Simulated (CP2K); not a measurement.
**CH6Si (methylsilane) at PM6**

What is the energy change on altering one bond length of CH6Si (methylsilane) at PM6? 

The results are computed with CP2K 2026.2.

**Experimental background.**

From NIST CCCBDB, for the gas: dipole moment 0.74 D.

How close the calculation comes is told below.

### 1 The system as given

CH6Si has 8 atoms, charge 0, and is taken as a singlet. As SMILES, `C[SiH3]`. The shape is that of a PBE0-D4/def2-TZVP optimisation.

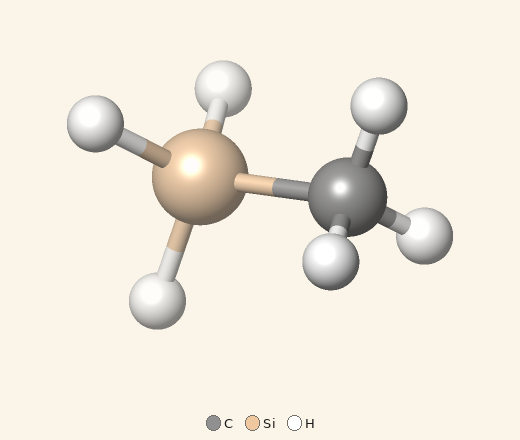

Viewed from a chosen angle; carbon grey, silicon light orange, hydrogen white.

### 2 The energy at PM6

The input, run.inp:

```
&global
   project run
   run_type ENERGY
   print_level MEDIUM
&end global

&force_eval
   method QUICKSTEP
   &dft
      charge 0
      multiplicity 1
      &qs
         method PM6
         eps_default 1.0E-10
         &se
            &coulomb
               cutoff [angstrom] 50
               rc_range [angstrom] 0
            &end coulomb
            &exchange
               cutoff [angstrom] 50
               rc_range [angstrom] 0
            &end exchange
         &end se
      &end qs
      &poisson
         periodic NONE
         poisson_solver ANALYTIC
      &end poisson
      &scf
         scf_guess ATOMIC
         eps_scf 1.0E-06
         max_scf 150
         &diagonalization
            algorithm STANDARD
         &end diagonalization
         &mixing
            method DIRECT_P_MIXING
            alpha 0.4
         &end mixing
      &end scf
      &print
         &moments
            periodic F
            reference COM
            max_moment 1
         &end moments
         &mo ON
            energies T
            occupation_numbers T
            ndigits 6
            &each
               qs_scf 0
            &end each
            add_last NUMERIC
         &end mo
         &hirshfeld OFF
         &end hirshfeld
      &end print
   &end dft
   &subsys
      &cell
         abc [angstrom] 10.8 10.9 11.4
         periodic NONE
      &end cell
      &coord
         UNIT bohr
         C     -0.3429853     0.4530429    -1.7769095
         Si     0.3069293    -0.4054407     1.5902045
         H     -2.3441486     0.2126131    -2.2215242
         H      0.7473300    -0.7396766    -3.0609784
         H      0.1636503     2.4202100    -2.1426849
         H     -1.1810032     1.2211788     3.3361036
         H      3.0340687    -0.0756079     2.1918366
         H     -0.3838223    -3.0863196     2.0839522
      &end coord
      &topology
         &center_coordinates
         &end center_coordinates
      &end topology
   &end subsys
&end force_eval
```

Launch:

```console
$ OMP_NUM_THREADS=1 cp2k.psmp -i run.inp -o run.out
```

What it wrote:

```text
CP2K| version string:                                       CP2K version 2026.2
[...]
 GLOBAL| Method name                                                        CP2K
[...]
 GLOBAL| Run type                                                         ENERGY
[...]
                             - Atoms:                                          8
[...]
                             - Spherical basis functions:                     19
[...]
 Number of electrons:                                                         14
[...]
     1 P_Mix/Diag. 0.40E+00    0.0     0.80813727        -6.3349954328 -6.33E+00
[...]
    16 DIIS/Diag.  0.12E-06    0.0     0.00000031       -10.1884600804 -3.86E-12
  *** SCF run converged in    16 steps ***
  Core-core repulsion energy [eV]:                            491.13751221824373
  Core Hamiltonian energy [eV]:                              -423.18829386356146
  Two-electron integral energy [eV]:                         -690.38263301851225
  Electronic energy [eV]:                                    -768.37961037281752
  Total energy [eV]:                                         -277.24209815457385
  Atomic reference energy [eV]:                               276.77845985288229
  Heat of formation [kcal/mol]:                               -10.69175407996359
[...]
 SE_DIPOLE| Moment [Debye]          0.10956765      -0.14476992       0.56776192
 SE_DIPOLE| Derivative [a.u.]       0.00000000       0.00000000       0.00000000
 ENERGY| Total FORCE_EVAL ( QS ) energy [hartree]            -10.188460080385632
[...]
```

Run time: 0.22 s. Hardware: 1 thread of Arm Neoverse V2, shared host.

### 3 The distorted shape

The input, run.inp:

```
&GLOBAL
    PROJECT run
    RUN_TYPE ENERGY
    PRINT_LEVEL MEDIUM
&END

&FORCE_EVAL
    METHOD QUICKSTEP
    &DFT
        &QS
            METHOD PM6
            EPS_DEFAULT 1.0E-10
            &SE
                &COULOMB
                    CUTOFF [angstrom] 50
                    RC_RANGE [angstrom] 0
                &END
                &EXCHANGE
                    CUTOFF [angstrom] 50
                    RC_RANGE [angstrom] 0
                &END
            &END
        &END
        &POISSON
            PERIODIC NONE
            POISSON_SOLVER ANALYTIC
        &END
        &SCF
            SCF_GUESS ATOMIC
            EPS_SCF 1.0E-06
            MAX_SCF 150
            &DIAGONALIZATION
                ALGORITHM STANDARD
            &END
            &MIXING
                METHOD DIRECT_P_MIXING
                ALPHA 0.4
            &END
        &END
        &PRINT
            &MOMENTS
                PERIODIC F
                REFERENCE COM
                MAX_MOMENT 1
            &END
            &MO ON
                ENERGIES T
                OCCUPATION_NUMBERS T
                NDIGITS 6
                &EACH
                    QS_SCF 0
                &END
                ADD_LAST NUMERIC
            &END
            &HIRSHFELD OFF
            &END
        &END
    &END
    &SUBSYS
        &CELL
            ABC 11.1 11.3 12.8
            PERIODIC NONE
        &END
        &COORD
            UNIT bohr
            C     -0.8629038     1.1398129    -4.4705327
            Si     0.3069293    -0.4054407     1.5902045
            H     -2.8640670     0.8993830    -4.9151474
            H      0.2274115    -0.0529067    -5.7546016
            H     -0.3562682     3.1069800    -4.8363080
            H     -1.1810032     1.2211788     3.3361036
            H      3.0340687    -0.0756079     2.1918366
            H     -0.3838223    -3.0863196     2.0839522
        &END
        &TOPOLOGY
            &CENTER_COORDINATES
            &END
        &END
    &END
&END
```

Launch:

```console
$ OMP_NUM_THREADS=1 cp2k.psmp -i run.inp > run.out 2>&1
```

What it wrote:

```text
CP2K| version string:                                       CP2K version 2026.2
[...]
 GLOBAL| Method name                                                        CP2K
[...]
 GLOBAL| Run type                                                         ENERGY
[...]
                             - Atoms:                                          8
[...]
                             - Spherical basis functions:                     19
[...]
 Number of electrons:                                                         14
[...]
     1 P_Mix/Diag. 0.40E+00    0.0     0.81884766        -6.4837934104 -6.48E+00
[...]
    16 DIIS/Diag.  0.15E-06    0.0     0.00000022       -10.0060523652 -1.31E-12
  *** SCF run converged in    16 steps ***
  Core-core repulsion energy [eV]:                            416.29258096953311
  Core Hamiltonian energy [eV]:                              -408.86101156699334
  Two-electron integral energy [eV]:                         -559.42020239994736
  Electronic energy [eV]:                                    -688.57111276696696
  Total energy [eV]:                                         -272.27853179743391
  Atomic reference energy [eV]:                               276.77845985288229
  Heat of formation [kcal/mol]:                               103.77081438451431
[...]
 SE_DIPOLE| Moment [Debye]         -0.17376578       0.22950872      -0.90018265
 SE_DIPOLE| Derivative [a.u.]       0.00000000       0.00000000       0.00000000
 ENERGY| Total FORCE_EVAL ( QS ) energy [hartree]            -10.006052365169634
[...]
```

Wall time 0.22 s (1 thread of Arm Neoverse V2, shared host).

### 4 What came out

Level: PM6.

| quantity | value |
| --- | --- |
| first shape: total energy | -10.18846 Eh |
| first shape: dipole moment | 0.60 D |
| first shape: HOMO energy | -11.05 eV |
| first shape: heat of formation | -10.7 kcal/mol |
| distorted shape: total energy | -10.00605 Eh |
| distorted shape: dipole moment | 0.95 D |
| distorted shape: HOMO energy | -7.61 eV |
| distorted shape: heat of formation | 103.8 kcal/mol |
| energy change with the C1–Si2 bond stretched from 1.871 to 3.367 Å | 4.964 eV |

One bond (distorted shape) is far stretched, which a spin-restricted single reference describes badly. With the C1–Si2 bond stretched from 1.871 to 3.367 Å the energy rises by 4.96 eV (479 kJ/mol). The first shape isn't relaxed at this level, so the change isn't measured from a minimum. A restricted reference can't describe the breaking bond well at this length. Experiment gives 0.74 D for the dipole moment (NIST CCCBDB), so the computed value is 0.14 D (19 %) too low.
